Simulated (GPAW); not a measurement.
# A GW chain in GPAW: SrAlSiH (P3m1), part 2 of 2

Wanted: ground state, empty states, screening and self-energy for SrAlSiH (P3m1).

GPAW 26.7.0; LDA and many-body steps on it, plane waves. Known limits of the many-body steps: not at the basis limit; no spin-orbit coupling; coarse k mesh.

So far. Step 2 (Ground state): The gap is indirect, with the least direct gap 0.69 eV higher. Step 3 (Empty states on the mesh, 3×3×2 mesh, 268 bands): On this mesh the gap is 0.905 eV. The earlier step found 0.540 eV, so this mesh misses an edge.

### 4. Screening and self-energy, 3×3×2 mesh, 120 bands, screening to 78 eV

G0W0 replaces the xc potential by the self-energy, built once from these orbitals. Only a window of levels is corrected, while the sums run over the empty bands that the input names.

This step: G0W0 on LDA, plane waves, PAW.

run.py reads:

```python
import json
import numpy as np
from gpaw.mpi import world
from gpaw.response.g0w0 import G0W0

gw = G0W0('full.gpw',
    filename='gw',
    kpts=[0, 1, 2, 4],
    bands=(7, 11),
    ecut=78,
    nbands=120,
    integrate_gamma='WS',
    ppa=True)
gw.calculate()
res = {mode: {k: v for k, v in r.items() if k != 'sigma_eskwn'}
       for mode, r in gw.all_results.items()}

if world.rank == 0:
    with open('result.json', 'w') as f:
        json.dump(res, f, default=lambda x: x.tolist())
```

The run is started by

```
mpirun -n 4 gpaw python run.py
```

Numbers of over 12 decimals in the logs are rounded to 6 here.

The log of the run:

```text
Using integrator: PointIntegrator
FrequencyGridDescriptor(from 0.000+0.000j to 0.000+27.211j eV, 2 points)
Nonperiodic BCs:  [False False False]
Using integrator: PointIntegrator
FrequencyGridDescriptor(from 0.000+0.000j to 0.000+27.211j eV, 2 points)
Nonperiodic BCs:  [False False False]
  ___  _ _ _
 |   || | | |
 | | || | | |
 |__ ||_____|
 |___|

BZ k-points: Symmetries present (total): 6

  [... matrices ...]
18 k-points: 3 x 3 x 2 Monkhorst-Pack grid + [0.000000,0.000000,1/4]
6 k-points in the irreducible part of the Brillouin zone
       k-points in crystal coordinates                weights
   0:     0.00000000    0.00000000    0.00000000          1/18
   1:     0.00000000    0.00000000    0.50000000          1/18
   2:     0.33333333    0.00000000    0.00000000          6/18
   3:     0.33333333    0.00000000    0.50000000          6/18
   4:     0.33333333    0.33333333    0.00000000          2/18
   5:     0.33333333    0.33333333    0.50000000          2/18

Distributing spins, k-points and bands (1 x 4 x 4) over 4 processes
Number of blocks: 1

Quasi particle states:
k-points (IBZ indices): [0, 1, 2, 4]
Band range: (7, 11)
  [... matrices ...]
Computational parameters:
Plane wave cut-off: 78 eV
Number of bands: 120
Coulomb cutoff: None
Broadening: 0.1 eV

fxc modes: GW
Kernel: RPA
Using Godby-Needs plasmon-pole approximation:
  Fitting energy: i*E0, E0 = 1.000 Hartree
Summing all q:

Calculating screened Coulomb potential
No Coulomb truncation
FrequencyGridDescriptor(from 0.000+0.000j to 0.000+27.211j eV, 2 points)
Removing empty qpoint cache files...

Calculating chi0 body with:
    Ground state adapter containing:
    Number of spins: 1
    Number of kpoints: 18
    Number of irreducible kpoints: 6
    Number of completely occupied states: 9
    Number of partially occupied states: 9
    Occupied states memory: 2.373046875 M / cpu

    Linear response parametrization:
    q_c: [0.0, 0.0, 0.0]
    Number of frequency points: 2
    Planewave cutoff: 78.0
    Number of bands: 120
    Number of planewaves: 109
    Broadening (eta): 1e-06
    comm.size: 4
    kncomm.size: 4
    blockcomm.size: 1

    Memory estimate of potentially large arrays:
        chi0_wGG: 0.362579 M / cpu
Integrating chi0 body.

Symmetries of q_c:
    Direct symmetries (Uq -> q): 6
    Indirect symmetries (TUq -> q): 6
In total 12 allowed symmetries.

  [... matrices ...]
6 groups of equivalent kpoints. 66.666667% reduction.

Integral kind: response function
Integrating chi0 head and wings.

Symmetries of q_c:
    Direct symmetries (Uq -> q): 6
    Indirect symmetries (TUq -> q): 6
In total 12 allowed symmetries.

  [... matrices ...]
6 groups of equivalent kpoints. 66.666667% reduction.

Integral kind: response function wings

Calculating chi0 body with:
    Ground state adapter containing:
    Number of spins: 1
    Number of kpoints: 18
    Number of irreducible kpoints: 6
    Number of completely occupied states: 9
    Number of partially occupied states: 9
    Occupied states memory: 2.373046875 M / cpu

[... the further q-points ...]

Results:
f:      Occupation numbers
eps:     KS-eigenvalues [eV]
vxc:     KS vxc [eV]
exx:     Exact exchange [eV]
sigma:   Self-energies [eV]
dsigma:  Self-energy derivatives
Z:       Renormalization factors
qp:      QP-energies [eV]

k-point 0 (0): (0.000, 0.000, 0.000)                GW
band       f     eps     vxc     exx   sigma  dsigma       Z      qp
                                                                   GW
   7   1.000   4.435 -11.981 -13.369   1.095  -0.304   0.767   4.211
   8   1.000   4.435 -11.981 -13.369   1.095  -0.304   0.767   4.211
   9   0.000   6.546 -11.326  -6.942  -3.948  -0.288   0.776   6.885
  10   0.000   8.007 -10.823  -6.122  -4.236  -0.295   0.772   8.366

k-point 1 (1): (0.000, 0.000, 0.500)                GW
band       f     eps     vxc     exx   sigma  dsigma       Z      qp
                                                                   GW
   7   1.000   4.814 -12.299 -13.702   1.067  -0.305   0.766   4.557
   8   1.000   5.094 -11.377 -12.549   0.806  -0.297   0.771   4.812
   9   0.000   6.829 -11.041  -6.454  -3.943  -0.279   0.782   7.332
  10   0.000   6.829 -11.041  -6.454  -3.943  -0.279   0.782   7.332

k-point 2 (2): (0.333, 0.000, 0.000)                GW
band       f     eps     vxc     exx   sigma  dsigma       Z      qp
                                                                   GW
   7   1.000   3.768 -11.943 -13.760   1.424  -0.315   0.761   3.469
   8   1.000   4.162 -10.851 -11.929   0.844  -0.301   0.769   3.981
   9   0.000   5.999 -10.504  -6.412  -3.699  -0.280   0.781   6.306
  10   0.000   7.293 -10.719  -6.335  -3.978  -0.277   0.783   7.611

k-point 3 (4): (0.333, 0.333, 0.000)                GW
band       f     eps     vxc     exx   sigma  dsigma       Z      qp
                                                                   GW
   7   1.000   2.456 -11.771 -14.339   2.025  -0.319   0.758   2.044
   8   1.000   4.367 -11.046 -12.015   0.764  -0.303   0.767   4.210
   9   0.000   6.094 -10.410  -6.477  -3.549  -0.273   0.786   6.395
  10   0.000   7.721 -10.325  -5.583  -4.211  -0.272   0.786   8.139
```

Run time: 14 s. Hardware: 4 MPI ranks of Arm Neoverse V2, shared host; peak memory 1.4 GiB; 54 s of CPU time.

This step gave:

- G0W0 gap on the mesh: 1.494 eV
- least direct G0W0 gap on the computed points: 2.185 eV
- Z at the valence top: 0.7710
- Z at the conduction bottom: 0.7811
- starting gap on the mesh: 0.9054 eV
- k of the valence top: 0, 0, 0.5
- k of the conduction bottom: 0.3333, 0, 0

The gap on the mesh goes from 0.91 eV to 1.49 eV, a correction of +0.59 eV. The start differs from the 0.54 eV found before because the two sample other k points.

Limits: finite bands, cutoff and mesh; no spin-orbit coupling; coarse k mesh. v1 is the top filled band, c1 the lowest empty one. Levels before and after the correction, in eV, zero at the valence-band top of each column:

|  | conduction bottom | valence top |
| --- | --- | --- |
| Kohn-Sham | 0.91 | 0.00 |
| G0W0 | 1.49 | 0.00 |

|  | level | energy (eV) |
| --- | --- | --- |
| Kohn-Sham | (0 0 0.5) v2 | -0.280 |
| Kohn-Sham | (0 0 0.5) v1 | 0.000 |
| Kohn-Sham | (0 0 0.5) c1-c2 | 1.735 |
| Kohn-Sham | (0.333 0 0) v2 | -1.326 |
| Kohn-Sham | (0.333 0 0) v1 | -0.932 |
| Kohn-Sham | (0.333 0 0) c1 | 0.905 |
| Kohn-Sham | (0.333 0 0) c2 | 2.199 |
| G0W0 | (0 0 0.5) v2 | -0.255 |
| G0W0 | (0 0 0.5) v1 | 0.000 |
| G0W0 | (0 0 0.5) c1-c2 | 2.520 |
| G0W0 | (0.333 0 0) v2 | -1.343 |
| G0W0 | (0.333 0 0) v1 | -0.830 |
| G0W0 | (0.333 0 0) c1 | 1.494 |
| G0W0 | (0.333 0 0) c2 | 2.799 |

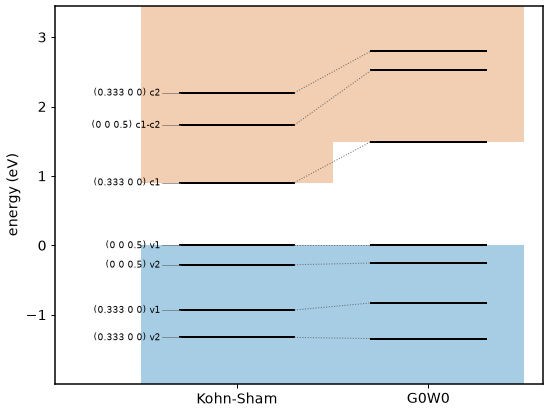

Levels before and after the correction. Shaded: valence and conduction bands.

### 5. Where the time went

Times are wall times on 4 MPI ranks of Arm Neoverse V2, shared host, good to a factor of about two.

| step | time | share | memory (GiB) |
| --- | --- | --- | --- |
| ground state | 7.8 s | 15 % | 0.71 |
| empty states on the mesh | 30 s | 58 % | 2.4 |
| screening and self-energy | 14 s | 26 % | 1.4 |

### 6. Outcome

| Property | Result |
| --- | --- |
| LDA gap | 0.54 eV, indirect |
| G0W0 gap on the mesh | 1.49 eV |
| G0W0 gap over the zone (rigid shift) | 1.13 eV |
| GW settings | 3×3×2 mesh, 120 bands, screening to 78 eV, Godby-Needs plasmon pole |
| known limits | not at the basis limit; no spin-orbit coupling; coarse k mesh |

**Reading.** G0W0 moves the gap on the mesh from 0.91 eV to 1.49 eV (+0.59 eV), with Z of 0.77 and 0.78 at the edges. The mesh misses the band edges by 0.37 eV in all; a rigid shift gives 1.13 eV for the zone. The dearest step here is «empty states on the mesh». Bands and cutoff are finite, so the gap is not at the basis limit. The miss can reach some tenths of an eV and take either sign; the mesh is an error of its own. These stock PAW sets were not made for GW. A denser mesh or path gives a starting gap of 0.54 eV: the GW mesh misses a band edge, so its gaps are not the fundamental one. The 3×3×2 mesh is coarse for this cell, which bears on the long-range parts of exchange and screening. The many-body steps are scalar-relativistic: spin-orbit coupling is not in them.

[Paths, hosts, dates, memory and timing lines, banners, echoed tables and standing remarks are left out of the program output.]

[Logs are printed without paths, hosts, clocks, repeated set-up lines and the standing remarks that a program may print on its own settings, such as how far it seeks lower states.]

[Runs of the session that timed out or met a known fault of the program may be left out.]

[Hosts, paths, dates, database ids (printed as entryN), source tags and the programs' standing remarks are cut or masked in the printed files.]
